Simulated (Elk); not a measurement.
# Magnetic state of GdCoC2 from several starts, part 2 of 2

Aim: find out whether GdCoC2 carries moments, and which collinear order costs least.

Elk 11.2.3 (patched build); PBE with U = 6.00 eV on Gd f; all-electron APW+lo, Dirac cores, scalar-relativistic bands.

So far. Step 2 (Run 1 (ferro ++)): After 27 cycles the largest moment stands at 7.09 μB.

**3. Run 2 (antiferro q=(1/2,0,0) +-+-)**

Another pattern of signs weighs the neighbour shells otherwise.

The cell is doubled to 8 atoms to hold this order. Its mesh is chosen so that both cells sample the same points.

File elk.in:

```
tasks
  0

xctype
  20

rgkmax
  7.0

nempty
  8

swidth
  0.001837

reducebf
  0.6

epsengy
  1e-05

maxscl
  100

lmaxi
  3

lmaxo
  10

lmaxapw
  10

spinpol
  .true.

sppath
  './'

avec
  13.76851650049 0.00000000000 0.00000000000
  0.00000000000 4.23656085109 5.67286341541
  0.00000000000 -4.23656085109 5.67286341541

atoms
  3
  'Gd.in'
  2
  0.0000000000 0.0038847200 0.0038847200   0.000000 0.000000 -0.500000
  0.5000000000 0.0038847200 0.0038847200   0.000000 0.000000 0.500000
  'Co.in'
  2
  0.2500000000 0.3882841200 0.3882841200   0.000000 0.000000 -0.200000
  0.7500000000 0.3882841200 0.3882841200   0.000000 0.000000 0.200000
  'C.in'
  4
  0.2500000000 0.8496853800 0.5431332200   0.000000 0.000000 0.000000
  0.7500000000 0.8496853800 0.5431332200   0.000000 0.000000 0.000000
  0.2500000000 0.5431332200 0.8496853800   0.000000 0.000000 0.000000
  0.7500000000 0.5431332200 0.8496853800   0.000000 0.000000 0.000000

ngridk
  4 8 8

dft+u
  1 1
  1 3 0.220496 0.000000
```

Started as:

```sh
OMP_NUM_THREADS=16 elk
```

Numbers of over 12 decimals in the logs are rounded to 6 here.

The program printed:

```text
Warning(init1): few empty states an atom for a second variation :    8.000000000
 they are its basis, with spin, DFT+U, afieldc (12 by default), in Hartree-Fock and RDMFT; 30 and more for pressures
Warning(linengy): could not find 1 linearisation energies in s.c. loop 1
Warning(linengy): could not find 1 linearisation energies in s.c. loop 2
Warning(linengy): could not find 1 linearisation energies in s.c. loop 3
Warning(linengy): could not find 1 linearisation energies in s.c. loop 4
Warning(linengy): could not find 1 linearisation energies in s.c. loop 5
Warning(linengy): could not find 1 linearisation energies in s.c. loop 6
Warning(linengy): could not find 1 linearisation energies in s.c. loop 7
Warning(linengy): could not find 1 linearisation energies in s.c. loop 8
Warning(linengy): could not find 1 linearisation energies in s.c. loop 9
Warning(linengy): could not find 1 linearisation energies in s.c. loop 10
Warning(linengy): could not find 1 linearisation energies in s.c. loop 11
Warning(linengy): could not find 1 linearisation energies in s.c. loop 12
Warning(linengy): could not find 1 linearisation energies in s.c. loop 13
Warning(linengy): could not find 1 linearisation energies in s.c. loop 14
Warning(linengy): could not find 1 linearisation energies in s.c. loop 15
Warning(linengy): could not find 1 linearisation energies in s.c. loop 16
Warning(linengy): could not find 1 linearisation energies in s.c. loop 17
Warning(linengy): could not find 1 linearisation energies in s.c. loop 18
Warning(linengy): could not find 1 linearisation energies in s.c. loop 19
Warning(linengy): could not find 1 linearisation energies in s.c. loop 20
Warning(linengy): could not find 1 linearisation energies in s.c. loop 21
Warning(linengy): could not find 1 linearisation energies in s.c. loop 22
Warning(linengy): could not find 1 linearisation energies in s.c. loop 23
Warning(linengy): could not find 1 linearisation energies in s.c. loop 24
Warning(linengy): could not find 1 linearisation energies in s.c. loop 25
Warning(linengy): could not find 1 linearisation energies in s.c. loop 26
Warning(gndstate): core states of species 2 leak from the muffin-tin :   0.6307089949E-03
Warning(gndstate): core states of species 3 leak from the muffin-tin :   0.4206736554E-03

--- INFO.OUT ---
┌─────────────────────────┐
│ Elk code version 11.2.3 │
└─────────────────────────┘

All units are atomic (Hartree, Bohr, etc.)

┌─────────────────────────────────────────────────┐
│ Ground-state run starting from atomic densities │
└─────────────────────────────────────────────────┘

Lattice vectors :
   13.76851650       0.000000000       0.000000000
   0.000000000       4.236560851       5.672863415
   0.000000000      -4.236560851       5.672863415

Species : 1 (Gd)
 parameters loaded from : Gd.in
 name : gadolinium
 nuclear charge    :   -64.00000000
 electronic charge :    64.00000000
 atomic mass :    286649.2145
 muffin-tin radius :    2.800000000
 number of radial points in muffin-tin :   1393
 inner part over the whole radius :   0.9992705866E-02
 number on inner part of muffin-tin    :    998
 approximate nuclear radius :   0.9600684756E-04
 number of mesh points to nuclear radius :    511
 atomic positions (lattice), magnetic fields (Cartesian) :
  1 :   0.00000000  0.00000000  0.00000000    0.00000000  0.00000000 -0.50000000
  2 :   0.50000000  0.00000000  0.00000000    0.00000000  0.00000000  0.50000000

Species : 2 (Co)
 parameters loaded from : Co.in
 name : cobalt
 nuclear charge    :   -27.00000000
 electronic charge :    27.00000000
 atomic mass :    107428.6517
 muffin-tin radius :    2.356084014
 number of radial points in muffin-tin :    993
 inner part over the whole radius :   0.9895059014E-02
 number on inner part of muffin-tin    :    700
 approximate nuclear radius :   0.7243775530E-04
 number of mesh points to nuclear radius :    333
 atomic positions (lattice), magnetic fields (Cartesian) :
  1 :   0.25000000  0.38439940  0.38439940    0.00000000  0.00000000 -0.20000000
  2 :   0.75000000  0.38439940  0.38439940    0.00000000  0.00000000  0.20000000

Species : 3 (C)
 parameters loaded from : C.in
 name : carbon
 nuclear charge    :   -6.000000000
 electronic charge :    6.000000000
 atomic mass :    21894.16674
 muffin-tin radius :    1.250419809
 number of radial points in muffin-tin :    593
 inner part over the whole radius :   0.9863276675E-02
 number on inner part of muffin-tin    :    401
 approximate nuclear radius :   0.4747601631E-04
 number of mesh points to nuclear radius :    170
 atomic positions (lattice), magnetic fields (Cartesian) :
  1 :   0.25000000  0.84580066  0.53924850    0.00000000  0.00000000  0.00000000
  2 :   0.75000000  0.84580066  0.53924850    0.00000000  0.00000000  0.00000000
  3 :   0.25000000  0.53924850  0.84580066    0.00000000  0.00000000  0.00000000
  4 :   0.75000000  0.53924850  0.84580066    0.00000000  0.00000000  0.00000000

Total number of atoms per unit cell :    8
Total muffin-tin volume :    326.2323650
 ratio of muffin-tin to unit cell volume :   0.4929400713

Spin treatment :
 spin-polarised
 global magnetic field (Cartesian) :    0.000000000       0.000000000       0.000000000
 collinear magnetisation in z-direction

Number of Bravais lattice symmetries :    8
Number of crystal symmetries         :    4
[...]
DFT+U calculation
 fully localised limit (FLL)
 see Phys. Rev. B 52, R5467 (1995)
 species : 1 (Gd), l = 3, U =   0.22049600, J =   0.00000000

Smearing type :    3
 Fermi-Dirac
Smearing width :   0.1837000000E-02
Effective electronic temperature (K) :    580.0787206

Mixing type :    3
 Broyden mixing, J. Phys. A: Math. Gen. 17, L317 (1984)

Kohn-Sham potential initialised from atomic data

┌──────────────────────────────┐
│ Self-consistent loop started │
└──────────────────────────────┘

┌─────────────────┐
│ Loop number : 1 │
└─────────────────┘

Energies :
 Fermi                       :     0.214729
 sum of occupied eigenvalues :     -15580.997643084
 electron kinetic            :      27572.336264331
 core electron kinetic       :      26864.483078990
 Coulomb                     :     -52434.396863829
 Coulomb potential           :     -42321.442784533
 nuclear-nuclear             :     -2547.7844435392
 electron-nuclear            :     -57504.874428149
 Hartree                     :      7618.2620078590
 Madelung                    :     -31273.675471562
 xc potential                :     -830.59359681246
 xc effective B-field        :     -1.407268
 external B-field            :      0.000000
 exchange                    :     -631.19986204283
 correlation                 :     -10.680828900089
 DFT+U                       :      1.513050
 electron entropic           :    -0.15566497061954E-02
 total energy                :     -25502.429796722
 (external B-field energy excluded from total)

Density of states at Fermi energy :    138.7804685
 (states/Hartree/unit cell)

Estimated indirect band gap :   0.9251615197E-04
 from k-point 80 to k-point 56
Estimated direct band gap   :   0.1670819997E-02
 at k-point 60

Charges :
 core                        :    124.0000000
 valence                     :    82.00000000
 interstitial                :    13.63710399
 muffin-tins (core leakage)
  species : 1 (Gd)
   atom 1                    :    61.65299249     (  0.1026055929E-04)
   atom 2                    :    61.65299249     (  0.1026055929E-04)
  species : 2 (Co)
   atom 1                    :    26.50795599     (  0.6416770059E-03)
   atom 2                    :    26.50795599     (  0.6416770059E-03)
  species : 3 (C)
   atom 1                    :    4.010249762     (  0.4214276838E-03)
   atom 2                    :    4.010249762     (  0.4214276838E-03)
   atom 3                    :    4.010249762     (  0.4214276838E-03)
   atom 4                    :    4.010249762     (  0.4214276838E-03)
 total in muffin-tins        :    192.3628960
 total calculated charge     :    205.9968820
 total charge                :    206.0000000
 error                       :   0.3117974257E-02

Moments :
 interstitial                :  -0.4100630759E-16
 muffin-tins
  species : 1 (Gd)
   atom 1                    :    6.942819781
   atom 2                    :   -6.942819781
  species : 2 (Co)
   atom 1                    :    1.340554188
   atom 2                    :   -1.340554188
  species : 3 (C)
   atom 1                    :  -0.4093836186E-01
   atom 2                    :   0.4093836186E-01
   atom 3                    :  -0.4093836186E-01
   atom 4                    :   0.4093836186E-01
 total in muffin-tins        :    0.000000000
 total moment                :  -0.4100630759E-16

[... earlier loops left out ...]

┌──────────────────┐
│ Loop number : 26 │
└──────────────────┘

Energies :
 Fermi                       :     0.363890
 sum of occupied eigenvalues :     -15559.566569950
 electron kinetic            :      27581.302899474
 core electron kinetic       :      26864.976375351
 Coulomb                     :     -52441.470908419
 Coulomb potential           :     -42303.309768210
 nuclear-nuclear             :     -2547.7844435392
 electron-nuclear            :     -57537.465368149
 Hartree                     :      7643.7789032687
 Madelung                    :     -31289.816024314
 xc potential                :     -836.18750079055
 xc effective B-field        :     -1.372200
 external B-field            :      0.000000
 exchange                    :     -631.15353079599
 correlation                 :     -10.726668519920
 DFT+U                       :      1.543200
 electron entropic           :    -0.95236350044638E-03
 total energy                :     -25500.505960754
 (external B-field energy excluded from total)

Density of states at Fermi energy :    85.40276081
 (states/Hartree/unit cell)

Estimated indirect band gap :   0.7395566600E-04
 from k-point 93 to k-point 54
Estimated direct band gap   :   0.3988360953E-02
 at k-point 31

Charges :
 core                        :    124.0000000
 valence                     :    82.00000000
 interstitial                :    13.67467532
 muffin-tins (core leakage)
  species : 1 (Gd)
   atom 1                    :    62.16973788     (  0.9916596838E-05)
   atom 2                    :    62.16973788     (  0.9916596838E-05)
  species : 2 (Co)
   atom 1                    :    26.63844121     (  0.6307089949E-03)
   atom 2                    :    26.63844121     (  0.6307089949E-03)
  species : 3 (C)
   atom 1                    :    3.677241624     (  0.4206736554E-03)
   atom 2                    :    3.677241624     (  0.4206736554E-03)
   atom 3                    :    3.677241624     (  0.4206736554E-03)
   atom 4                    :    3.677241624     (  0.4206736554E-03)
 total in muffin-tins        :    192.3253247
 total calculated charge     :    205.9969473
 total charge                :    206.0000000
 error                       :   0.3052737428E-02

Moments :
 interstitial                :   0.3871258853E-17
 muffin-tins
  species : 1 (Gd)
   atom 1                    :    7.074389194
   atom 2                    :   -7.074389194
  species : 2 (Co)
   atom 1                    :   0.4311662770E-04
   atom 2                    :  -0.4311662770E-04
  species : 3 (C)
   atom 1                    :   0.6165684213E-07
   atom 2                    :  -0.6165684213E-07
   atom 3                    :   0.6165684213E-07
   atom 4                    :  -0.6165684213E-07
 total in muffin-tins        :    0.000000000
 total moment                :   0.3871258853E-17

┌──────────────────────────────┐
│ Self-consistent loop stopped │
└──────────────────────────────┘

Warning : core states of species 2 leak from the muffin-tin :   0.6307089949E-03

Warning : core states of species 3 leak from the muffin-tin :   0.4206736554E-03

Wrote STATE.OUT
```

The job ended after 52 min (16 threads of Arm Neoverse V1, shared host; peak memory 3.7 GiB; 12 h of CPU time).

Spin moment in the muffin-tin sphere by atom:

| atom | spin moment in the muffin-tin sphere (μB) |
| --- | --- |
| Gd1 | 7.07 |
| Gd2 | -7.07 |
| Co3 | 0.00 |
| Co4 | 0.00 |
| C5 | 0.00 |
| C6 | 0.00 |
| C7 | 0.00 |
| C8 | 0.00 |

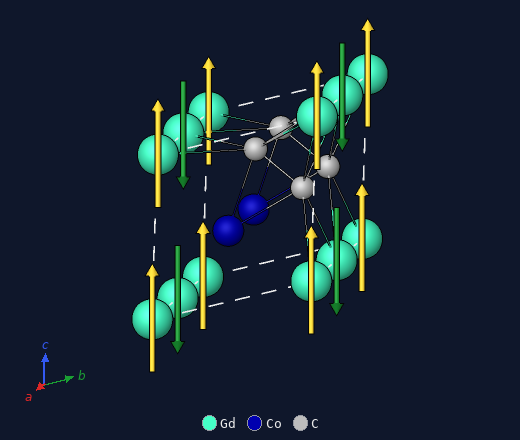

Spin moment in the muffin-tin sphere as arrows, the longest 7.07 μB. Up and down stand for the sign. Arrows give size and sign along the axis of quantisation, drawn up and down the page. The two directions have two colours. Bonds to atoms that aren't drawn are left out. Some periodic images of atoms are drawn too.

Read from the output:

```
density of states at the Fermi level : 3.138 states/eV/cell
moment between the spheres           : 0 μB
magnetization                        : 0 μB
final state                          : antiferromagnetic
```

The moments seeded on 2 Co atoms fell under 0.15 μB.

It lies 2.39 meV a seeded atom over the first start, and its largest moment is 7.07 μB against 7.09 μB.

**4. Start 3: no spin polarisation**

This run holds no moments, which gives a state to set the others against.

File elk.in:

```
tasks
  0

xctype
  20

rgkmax
  7.0

nempty
  8

swidth
  0.001837

epsengy
  1e-05

maxscl
  100

lmaxi
  3

lmaxo
  10

lmaxapw
  10

sppath
  './'

avec
  6.88425825024 0.00000000000 0.00000000000
  0.00000000000 4.23656085109 5.67286341541
  0.00000000000 -4.23656085109 5.67286341541

atoms
  3
  'Gd.in'
  1
  0.0000000000 0.0038847200 0.0038847200   0.000000 0.000000 0.000000
  'Co.in'
  1
  0.5000000000 0.3882841200 0.3882841200   0.000000 0.000000 0.000000
  'C.in'
  2
  0.5000000000 0.8496853800 0.5431332200   0.000000 0.000000 0.000000
  0.5000000000 0.5431332200 0.8496853800   0.000000 0.000000 0.000000

ngridk
  8 8 8

dft+u
  1 1
  1 3 0.220496 0.000000
```

Started as:

```sh
OMP_NUM_THREADS=16 elk
```

The program printed:

```text
Warning(init1): few empty states an atom for a second variation :    8.000000000
 they are its basis, with spin, DFT+U, afieldc (12 by default), in Hartree-Fock and RDMFT; 30 and more for pressures
Warning(linengy): could not find 1 linearisation energies in s.c. loop 1
Warning(linengy): could not find 1 linearisation energies in s.c. loop 2
Warning(linengy): could not find 1 linearisation energies in s.c. loop 3
Warning(linengy): could not find 1 linearisation energies in s.c. loop 4
[...]
species : 3 (C)
   atom 1                    :    3.788394668     (  0.4203577081E-03)
   atom 2                    :    3.788394668     (  0.4203577081E-03)
 total in muffin-tins        :    95.76623068
 total calculated charge     :    102.9984628
 total charge                :    103.0000000
[...]
┌──────────────────────────────┐
│ Self-consistent loop stopped │
└──────────────────────────────┘

Warning : core states of species 2 leak from the muffin-tin :   0.6411320695E-03

Warning : core states of species 3 leak from the muffin-tin :   0.4203577081E-03

Wrote STATE.OUT

[key lines of the parts left out:]
total energy                :     -12756.329242826
```

Wall time 13 min (16 threads); peak memory 1.6 GiB.

No converged result was reached; the numbers in the log don't describe the system.

The energy still jumps by eV from cycle to cycle: the cycles are not settling, and other mixing or another start is needed.

After 100 loops the RMS change of the potential stands at 4e-01 Ha, and it does not fall steadily.

**5. Energies of the orders**

These are free energies at a smearing of 0.05 eV, so its entropy term is in the differences. They are divided by the number of seeded atoms, so that cells of unlike size compare. Wavevectors q in the names are fractions of the reciprocal vectors of the first run's cell.

Orders:

| start | final state | typed order kept | energy over the lowest (meV a seeded atom) | largest sphere moment (μB) | net moment (μB a primitive cell) | DOS at the Fermi level (states/eV a primitive cell) | mesh matched | CPU time (s) |
| --- | --- | --- | --- | --- | --- | --- | --- | --- |
| ferro ++ | ferromagnetic | no | 0 | 7.091 | 7.034 | 1.522 | yes | 11740 |
| antiferro q=(1/2,0,0) +-+- | antiferromagnetic | no | 2.389 | 7.074 | 0 | 1.569 | yes | 42809 |

**6. Results**

| Quantity | Value |
| --- | --- |
| lowest state found | ferromagnetic (typed ferro ++) |
| largest site moment | 7.09 μB |
| next state | antiferromagnetic, 2.39 meV a seeded atom higher |

The lowest state found is ferromagnetic, reached from the start ferro ++, with moments up to 7.09 μB. The two lowest states lie so close that the mesh, the functional or spin–orbit coupling could swap them. The divisor counts seeded atoms that end without a moment (1 of 2 in the lowest run); counted by the atoms that keep one, the energies are 2 times larger. 1 start gave no converged result and is missing from the ranking; the run without spin is the one. Only 3 starts are shown; other collinear patterns, canted and longer-period orders are not. The f shell is half filled, so the spin-only picture is fair. A linearisation energy was not found in some loops, which can move the energies.

[Logs and program files are shortened in this print: banners, set-up blocks, solver, clock and traceback lines can be left out without a mark of their own.]

[Logs are printed without paths, hosts, clocks, repeated set-up lines and the standing remarks that a program may print on its own settings, such as how far it seeks lower states.]

[Hosts, paths, dates, database ids (printed as entryN), source tags and the programs' standing remarks are cut or masked in the printed files.]

[Where a cell is said to come from a database of computed structures, the database is the Materials Project.]
